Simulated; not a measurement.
**Phonon calculation of CdI2**

The run: phonon calculation of CdI2 (P-3m1, 3 atoms in the cell). Method and program: DFT, r2SCAN, PAW with the program's default frozen-core files, scalar-relativistic; harmonic phonons by finite displacements, no spin polarisation.

The structure derives from an entry of the Crystallography Open Database. It belongs to a series of runs on one base structure; here: zone-centre phonons by PAW under 4 GPa. Figures and captions count atoms from 1; the log counts them from 0 in places.

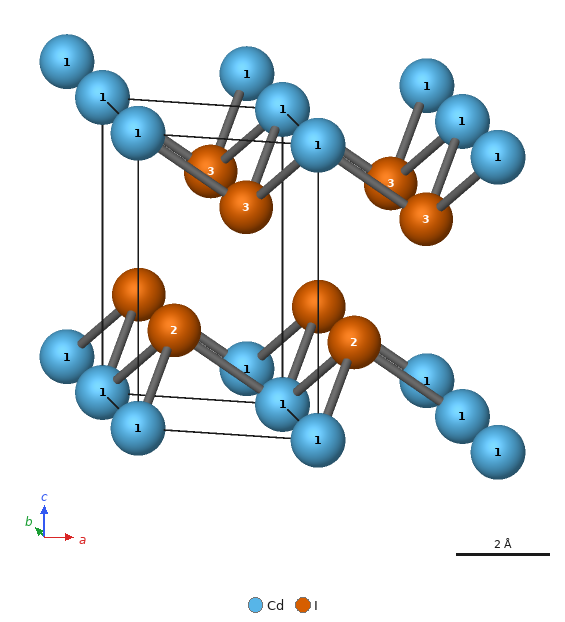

The structure as given in the input (ball-and-stick view of the cell of the calculation, repeated 2 × 2 × 1, seen slightly off an axis; atoms are numbered from 1 in the order of the input). Near neighbours in the crystal (not all of them lie inside the picture): Cd has 6 I at 2.94 Å; I has 3 Cd at 2.94 Å.

### The input
```yaml
crystal:
  lattice:
    - [4.13585689027, 0.0, 0.0]
    - [-2.06792844513, 3.58175713339, 0.0]
    - [0.0, 0.0, 6.52080598266]
  atoms:
    - { symbol: Cd, position: [0.0, 0.0, 0.0] }
    - { symbol: I, position: [0.333333333333, 0.666666666667, 0.264234502075] }
    - { symbol: I, position: [0.666666666667, 0.333333333333, 0.735765497925] }
kpoints:
  mp_grid: { grid: [6, 6, 4] }
scf:
  occupations: { method: fixed }
hamiltonian:
  xc: r2scan
  pseudopotentials: { kind: paw }
phonons:
  supercell: [1, 1, 1]
```

Machine: 1 thread of Intel Xeon (Granite Rapids), 64 GiB of memory available, shared host.

Launched with:
```bash
dft run input.yaml --threads 1 --pin off --max-ram 3072MiB --backend cpu --events-out ev --progress --plain --runs-dir out
```

### What the program printed
```
Engine: dft, x86_64-unknown-linux-gnu
Pseudopotentials: kind: paw
Pseudopotential: Cd, paw, valence charge 20, recommended cutoff 500 eV (meta_gga), Cd.paw
Pseudopotential: I, paw, valence charge 17, recommended cutoff 500 eV (meta_gga), I.paw
Functional definition: r2SCAN
  parameter k0 = 0.174
  parameter k1 = 0.065
  parameter a1 = 4.9479
  exchange = r2scan_x(k0 = k0, k1 = k1, a1 = a1)
  correlation = r2scan_c
Crystal: 3 atoms, lattice volume = 96.597 Å³
Basis set: ecut = 500 eV, 2429 PW (Γ), exchange–correlation on 160×160×240 points (125 copies of the dense FFT grid, shifted against one another)
Bands: 33, of which v1, the nominal top of the filled ones, is band 27 counted from 1 (26 counted from 0)
Symmetry: 12 space group operations
k-points: 24 of 144
Non-local potential: Cd, projectors of the file, l = 0: 3, l = 1: 2, l = 2: 2, l = 3: 1
Non-local potential: I, projectors of the file, l = 0: 2, l = 1: 2, l = 2: 2, l = 3: 2
PAW form: soft (Blöchl's): semilocal exchange-correlation on the pseudo side does not see the compensation charge
PAW frozen core: Cd, regenerated for the run's functional (the file was generated under x = pbe(κ = 0.804, μ = 0.2195149727645171), c = pbe(β = 0.06672455060314922))
PAW frozen core: I, regenerated for the run's functional (the file was generated under x = pbe(κ = 0.804, μ = 0.2195149727645171), c = pbe(β = 0.06672455060314922))
PAW one-centre angular grid: Cd, 590 points (default); XC on 160 Gauss nodes
PAW one-centre angular grid: I, 590 points (default); XC on 160 Gauss nodes
Initial density: superposition of atomic densities (neutral atoms: chi_scale 0, normalization atom), corrected by the library's trained network
Initial wavefunctions: pseudopotential atomic-orbital guess
Functional: x = r2scan, c = r2scan; τ floored in thin density (d = 2e-4 eV/Å³)
SCF iter   1: F=—  HF=-23326.228824 eV  |F-HF|=—  |Δ(HF+E_count)|=         —  Δρ=4.56e-3  dr2=1.50e-2  dr2_τ=1.46e-2  ethr=1.77e-3  ⟨swp⟩=5.0  Hψ=2807  notcnv=0  defer=89
preconditioner: auto → Resta (q_TF=auto, 2.476 Å⁻¹)  ε∞=3.4  [insulator: Δε(μ)=2.770 eV  Ē_g=12.530 eV  n_scr=22 (ndim 8)  ℏωp=19.3 eV  f_vac=0.072  ε∞_Penn≈3.4]
SCF iter   2: F=—  HF=-23326.240550 eV  |F-HF|=—  |Δ(HF+E_count)|=   1.17e-2  Δρ=2.52e-3  dr2=4.07e-3  dr2_τ=5.40e-4  ethr=2.78e-5  ⟨swp⟩=3.0  Hψ=1375  notcnv=0  defer=94
SCF iter   3: F=—  HF=-23326.242003 eV  |F-HF|=—  |Δ(HF+E_count)|=   1.45e-3  Δρ=4.48e-4  dr2=1.87e-4  dr2_τ=7.32e-6  ethr=7.53e-6  ⟨swp⟩=2.8  Hψ=1313  notcnv=0  defer=93
SCF iter   4: F=—  HF=-23326.242068 eV  |F-HF|=—  |Δ(HF+E_count)|=   6.47e-5  Δρ=7.86e-5  dr2=4.76e-6  dr2_τ=3.12e-7  ethr=3.47e-7  ⟨swp⟩=2.0  Hψ=1221  notcnv=0  defer=93
SCF iter   5: F=—  HF=-23326.242073 eV  |F-HF|=—  |Δ(HF+E_count)|=   4.83e-6  Δρ=2.67e-5  dr2=5.12e-7  dr2_τ=2.95e-8  ethr=8.81e-9  ⟨swp⟩=2.0  Hψ=1216  notcnv=0  defer=89
SCF iter   6: F=—  HF=-23326.242073 eV  |F-HF|=—  |Δ(HF+E_count)|=   3.38e-7  Δρ=4.43e-6  dr2=2.29e-8  dr2_τ=5.58e-10  ethr=9.49e-10  ⟨swp⟩=2.0  Hψ=1312  notcnv=0  defer=89
SCF iter   7: F=—  HF=-23326.242073 eV  |F-HF|=—  |Δ(HF+E_count)|=   1.10e-8  Δρ=9.45e-7  dr2=1.13e-9  dr2_τ=2.77e-11  ethr=4.24e-11  ⟨swp⟩=2.0  Hψ=1072  notcnv=0  defer=89
SCF iter   8: F=—  HF=-23326.242073 eV  |F-HF|=—  |Δ(HF+E_count)|=  6.33e-10  Δρ=3.98e-7  dr2=1.44e-10  dr2_τ=4.24e-12  ethr=2.10e-12  ⟨swp⟩=2.0  Hψ=1241  notcnv=0  defer=90
SCF iter   9: F=-23326.242073 eV  HF=-23326.242073 eV  |F-HF|=7.28e-12  |Δ(HF+E_count)|=  1.46e-11  Δρ=1.09e-7  dr2=1.19e-11  dr2_τ=3.08e-13  ethr=1.00e-12  ⟨swp⟩=13.4  Hψ=4559  notcnv=0
SCF 1 converged in 9 iterations: F = -23326.242073 eV  dr2 = 1.19e-11
  greatest PAW one-centre occupation: 1.002 electrons in one spin orbital (limit 2), on the Cd atom at site 0 (counted from 0), in its partial waves of l = 1
Initial density: handed on by an earlier stage of this run
Initial wavefunctions: those handed on with the density
iter 1 solved again at ethr=1.00e-12 eV; its pass at ethr=3.10e-3 eV (dr2=1.14e-11 eV) is discarded
SCF iter   1: F=—  HF=-23326.242073 eV  |F-HF|=—  |Δ(HF+E_count)|=         —  Δρ=1.09e-7  dr2=1.19e-11  dr2_τ=3.08e-13  ethr=1.00e-12  ⟨swp⟩=2.9  Hψ=3079  notcnv=0
preconditioner: auto → Resta (q_TF=auto, 2.476 Å⁻¹)  ε∞=3.4  [insulator: Δε(μ)=2.788 eV  Ē_g=12.520 eV  n_scr=22 (ndim 8)  ℏωp=19.3 eV  f_vac=0.077  ε∞_Penn≈3.4]
SCF iter   2: F=-23326.242073 eV  HF=-23326.242073 eV  |F-HF|=7.28e-12  |Δ(HF+E_count)|=  7.28e-12  Δρ=4.43e-8  dr2=2.44e-12  dr2_τ=7.62e-14  ethr=1.00e-12  ⟨swp⟩=4.0  Hψ=2448  notcnv=0
SCF 2 converged in 2 iterations: F = -23326.242073 eV  dr2 = 2.44e-12
Symmetry: 2 space group operations
k-points: 47 of 144 (time reversal used)
iter 1 solved again at ethr=1.03e-7 eV; its pass at ethr=3.10e-3 eV (dr2=5.57e-5 eV) is discarded
SCF iter   1: F=—  HF=-23326.242061 eV  |F-HF|=—  |Δ(HF+E_count)|=         —  Δρ=3.74e-5  dr2=2.98e-6  dr2_τ=8.90e-8  ethr=1.03e-7  ⟨swp⟩=3.0  Hψ=6525  notcnv=0  defer=185
preconditioner: auto → Resta (q_TF=auto, 2.476 Å⁻¹)  ε∞=3.4  [insulator: Δε(μ)=2.788 eV  Ē_g=12.521 eV  n_scr=22 (ndim 8)  ℏωp=19.3 eV  f_vac=0.077  ε∞_Penn≈3.4]
SCF iter   2: F=—  HF=-23326.242061 eV  |F-HF|=—  |Δ(HF+E_count)|=   1.78e-7  Δρ=1.78e-5  dr2=6.97e-7  dr2_τ=2.38e-8  ethr=5.53e-9  ⟨swp⟩=2.0  Hψ=2056  notcnv=0  defer=110
SCF iter   3: F=—  HF=-23326.242061 eV  |F-HF|=—  |Δ(HF+E_count)|=   3.90e-9  Δρ=5.92e-6  dr2=5.82e-8  dr2_τ=2.00e-9  ethr=1.29e-9  ⟨swp⟩=2.0  Hψ=1873  notcnv=0  defer=112
SCF iter   4: F=—  HF=-23326.242061 eV  |F-HF|=—  |Δ(HF+E_count)|=   1.13e-8  Δρ=1.69e-6  dr2=3.90e-9  dr2_τ=1.16e-10  ethr=1.08e-10  ⟨swp⟩=2.0  Hψ=2091  notcnv=0  defer=112
SCF iter   5: F=—  HF=-23326.242061 eV  |F-HF|=—  |Δ(HF+E_count)|=   1.36e-9  Δρ=5.24e-7  dr2=2.31e-10  dr2_τ=3.32e-11  ethr=7.21e-12  ⟨swp⟩=3.0  Hψ=2573  notcnv=0  defer=112
SCF iter   6: F=—  HF=-23326.242061 eV  |F-HF|=—  |Δ(HF+E_count)|=  1.09e-11  Δρ=1.58e-7  dr2=2.57e-11  dr2_τ=7.79e-13  ethr=1.00e-12  ⟨swp⟩=3.0  Hψ=2898  notcnv=0  defer=112
SCF iter   7: F=-23326.242061 eV  HF=-23326.242061 eV  |F-HF|=7.28e-12  |Δ(HF+E_count)|=  1.09e-11  Δρ=6.39e-8  dr2=2.77e-12  dr2_τ=2.06e-13  ethr=1.00e-12  ⟨swp⟩=6.0  Hψ=6401  notcnv=0
SCF 3 converged in 7 iterations: F = -23326.242061 eV  dr2 = 2.77e-12
iter 1 solved again at ethr=1.29e-8 eV; its pass at ethr=3.10e-3 eV (dr2=6.98e-6 eV) is discarded
SCF iter   1: F=—  HF=-23326.242061 eV  |F-HF|=—  |Δ(HF+E_count)|=         —  Δρ=2.63e-5  dr2=1.29e-6  dr2_τ=3.76e-8  ethr=1.29e-8  ⟨swp⟩=3.0  Hψ=7005  notcnv=0  defer=186
preconditioner: auto → Resta (q_TF=auto, 2.476 Å⁻¹)  ε∞=3.4  [insulator: Δε(μ)=2.784 eV  Ē_g=12.520 eV  n_scr=22 (ndim 8)  ℏωp=19.3 eV  f_vac=0.077  ε∞_Penn≈3.4]
SCF iter   2: F=—  HF=-23326.242063 eV  |F-HF|=—  |Δ(HF+E_count)|=   2.29e-6  Δρ=1.37e-5  dr2=3.09e-7  dr2_τ=9.99e-9  ethr=2.38e-9  ⟨swp⟩=2.0  Hψ=1770  notcnv=0  defer=163
SCF iter   3: F=—  HF=-23326.242063 eV  |F-HF|=—  |Δ(HF+E_count)|=   5.19e-8  Δρ=3.73e-6  dr2=1.76e-8  dr2_τ=5.08e-10  ethr=5.72e-10  ⟨swp⟩=2.0  Hψ=1846  notcnv=0  defer=163
SCF iter   4: F=—  HF=-23326.242063 eV  |F-HF|=—  |Δ(HF+E_count)|=   6.12e-9  Δρ=1.06e-6  dr2=1.53e-9  dr2_τ=6.13e-11  ethr=3.27e-11  ⟨swp⟩=2.0  Hψ=2099  notcnv=0  defer=163
SCF iter   5: F=—  HF=-23326.242063 eV  |F-HF|=—  |Δ(HF+E_count)|=  5.82e-10  Δρ=2.99e-7  dr2=7.05e-11  dr2_τ=6.29e-12  ethr=2.83e-12  ⟨swp⟩=2.1  Hψ=2513  notcnv=0  defer=163
SCF iter   6: F=—  HF=-23326.242063 eV  |F-HF|=—  |Δ(HF+E_count)|=  2.91e-11  Δρ=1.00e-7  dr2=8.25e-12  dr2_τ=4.94e-13  ethr=1.00e-12  ⟨swp⟩=6.3  Hψ=6686  notcnv=0
SCF iter   7: F=-23326.242063 eV  HF=-23326.242063 eV  |F-HF|=1.09e-11  |Δ(HF+E_count)|=  3.64e-12  Δρ=3.46e-8  dr2=9.87e-13  dr2_τ=4.72e-14  ethr=1.00e-12  ⟨swp⟩=6.0  Hψ=5698  notcnv=0
SCF 4 converged in 7 iterations: F = -23326.242063 eV  dr2 = 9.87e-13
iter 1 solved again at ethr=1.03e-12 eV; its pass at ethr=3.10e-3 eV (dr2=5.57e-10 eV) is discarded
SCF iter   1: F=—  HF=-23326.242064 eV  |F-HF|=—  |Δ(HF+E_count)|=         —  Δρ=1.05e-6  dr2=3.99e-10  dr2_τ=5.94e-9  ethr=1.03e-12  ⟨swp⟩=3.4  Hψ=7350  notcnv=0  defer=127
preconditioner: auto → Resta (q_TF=auto, 2.476 Å⁻¹)  ε∞=3.4  [insulator: Δε(μ)=2.789 eV  Ē_g=12.522 eV  n_scr=22 (ndim 8)  ℏωp=19.3 eV  f_vac=0.077  ε∞_Penn≈3.4]
SCF iter   2: F=—  HF=-23326.242064 eV  |F-HF|=—  |Δ(HF+E_count)|=  7.64e-10  Δρ=5.33e-7  dr2=8.97e-11  dr2_τ=2.97e-12  ethr=1.00e-12  ⟨swp⟩=2.0  Hψ=2215  notcnv=0  defer=127
SCF iter   3: F=-23326.242064 eV  HF=-23326.242064 eV  |F-HF|=1.82e-11  |Δ(HF+E_count)|=  5.09e-11  Δρ=9.10e-8  dr2=5.00e-12  dr2_τ=1.98e-13  ethr=1.00e-12  ⟨swp⟩=6.0  Hψ=6597  notcnv=0
SCF 5 converged in 3 iterations: F = -23326.242064 eV  dr2 = 5.00e-12
SCF converged after 2 iterations
Free energy (F): -23326.242073 eV
Harris-Foulkes:  -23326.242073 eV  (|F-HF|=7.28e-12)
Internal energy: -23326.242073 eV  (E = F + TS)
E sigma→0 (E₀):  -23326.242073 eV
Fermi energy:    7.469486 eV
--- Per-component energies (eV) ---
  E_band       = -1240.451528
  E_kinetic    = 884.786634
  E_local      = -7744.851373  (includes V_loc(G=0)·N_el)
  E_nonlocal   = -145.657375
  E_hartree    = 3837.482668
  E_xc         = -410.805819
  E_vxc        = -525.419991  (∫ρ·V_xc dr)
  E_paw        = -13784.299630  (= ΣΔE_a)
  E_vpaw       = -1417.410173  (= ΣTr[D̂ρ^β])
  E_aug_tail   = -0.000046  (compensation charges beyond the density's cutoff)
  E_vtau       = 33.135482  (kinetic-family band-sum trace: ∫τ·v_τ [+ j·A + Jᵃ·Aᵃ] dr)
  E_ewald      = -5962.478468
  E_core_change = -0.418665  (= ΣΔE_core)
  E_smearing   = -0.000000  (= −TS)
  E_closure    = -0.000000  (closes the sum)
  Σ components = -23326.242073   (vs F -23326.242073, Δ=0.00e0)
--- Forces (eV/Å), atoms counted from 1 ---
  atom   1  Cd     0.00000000    -0.00000000     0.00000000
  atom   2  I     -0.00000000     0.00000000    -0.00006128
  atom   3  I      0.00000000    -0.00000000     0.00006128
  max |Σ_I F_I| component: 4.63e-18 eV/Å
--- Band table (eV; the first three rows and the last of 24) ---
  k-point 0: bands = ["-96.9834", "-57.1543", "-57.1543", "-57.1441", "-37.3753", "-37.3753", "-37.3747", "-37.3747", "-37.3689", "-37.3689", "-37.3680", "-37.3680", "-37.3650", "-37.3646", "-5.4770", "-4.4859", "-0.6316", "-0.6316", "-0.5067", "-0.4007", "-0.4007", "3.1137", "7.1156", "7.1156", "7.1796", "7.1796", "7.3888", "10.7160", "12.4477", "14.4575", "14.4575", "16.5744", "17.3660"]
  k-point 1: bands = ["-96.9834", "-57.1543", "-57.1543", "-57.1441", "-37.3753", "-37.3753", "-37.3747", "-37.3747", "-37.3688", "-37.3688", "-37.3681", "-37.3681", "-37.3650", "-37.3647", "-5.3598", "-4.6578", "-0.6311", "-0.6311", "-0.4956", "-0.4009", "-0.4009", "3.5611", "6.4709", "6.9454", "6.9454", "7.3709", "7.3709", "11.4299", "12.5465", "14.2794", "14.2794", "15.9632", "16.7361"]
  k-point 2: bands = ["-96.9834", "-57.1543", "-57.1543", "-57.1441", "-37.3753", "-37.3753", "-37.3747", "-37.3747", "-37.3685", "-37.3685", "-37.3684", "-37.3684", "-37.3648", "-37.3648", "-5.1106", "-4.9595", "-0.6306", "-0.6306", "-0.4856", "-0.4010", "-0.4010", "4.4211", "5.2819", "6.8683", "6.8683", "7.4695", "7.4695", "12.0683", "12.6264", "14.1233", "14.1233", "15.3597", "16.4027"]
  k-point 23: bands = ["-96.9834", "-57.1546", "-57.1546", "-57.1441", "-37.3747", "-37.3745", "-37.3745", "-37.3743", "-37.3688", "-37.3686", "-37.3686", "-37.3683", "-37.3641", "-37.3641", "-4.5013", "-4.5013", "-0.4400", "-0.4400", "-0.3694", "-0.3354", "-0.3354", "3.5586", "4.2634", "4.2634", "4.6299", "7.2129", "7.2129", "11.5502", "13.3280", "13.3280", "14.8326", "15.9879", "17.2435"]
--- Phonons: 3 displaced members + reference (amplitude 0.0025 Å, Σ member SCF iterations 17) ---
  symmetry images taken by strict's conditions (phonons.symmetry_images: auto; settled by no image being taken that strict refuses)
  ASR residual: 2.580e-4 → 0.000e0 eV/Å²; symmetrization residual: 1.500e-4 eV/Å²
  largest component of a force at the reference: 6.1e-5 eV/Å
  ASR residual per site (eV/Å²): 1.10e-4 2.58e-4 2.58e-4
  Γ frequencies (cm⁻¹): 0.00 0.00 0.00 71.81 71.81 98.15 98.15 129.14 144.87
  density of states and harmonic sums: on the 17×17×10 q-mesh, interpolated from the force constants of a 1×1×1 supercell (no non-analytic term)
  largest difference from the sums on the solved wave vectors: F 7.05e-1 eV, S 9.63e-4 and C_V 2.58e-4 eV/K
  zero-point energy: 0.045481 eV/cell   skipped modes (ω ≤ 0): 3   left out of the sums: 1.15e-4 of the cell's modes: C_V's classical limit lies that fraction below 3 k_B per atom; for a crystal, a wire or a layer, F and S can be off by more, and a phonons.interpolated_qmesh denser along its periods is the remedy for the sampling
```

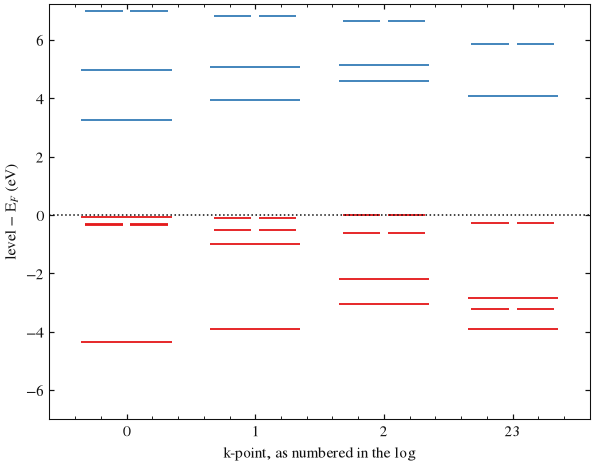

Kohn–Sham levels near the Fermi level (dotted) at the few k-points that the log prints; levels within 0.02 eV of each other stand side by side. Among these points the highest filled and lowest empty levels are 3.25 eV apart; the gap on the full mesh, 2.79 eV, has an edge at a point that isn't printed.

### Summary

```tsv
quantity	value
outcome	converged
space group (tolerance 0.01 Å)	P-3m1 (164)
electrons treated	54
free energy	−23326.2421 eV
Fermi energy	7.469 eV
gap on the k-point mesh	2.79 eV
largest force (length of the vector)	under 0.001 eV/Å
wall time	42 s
peak memory	0.88 GiB
```
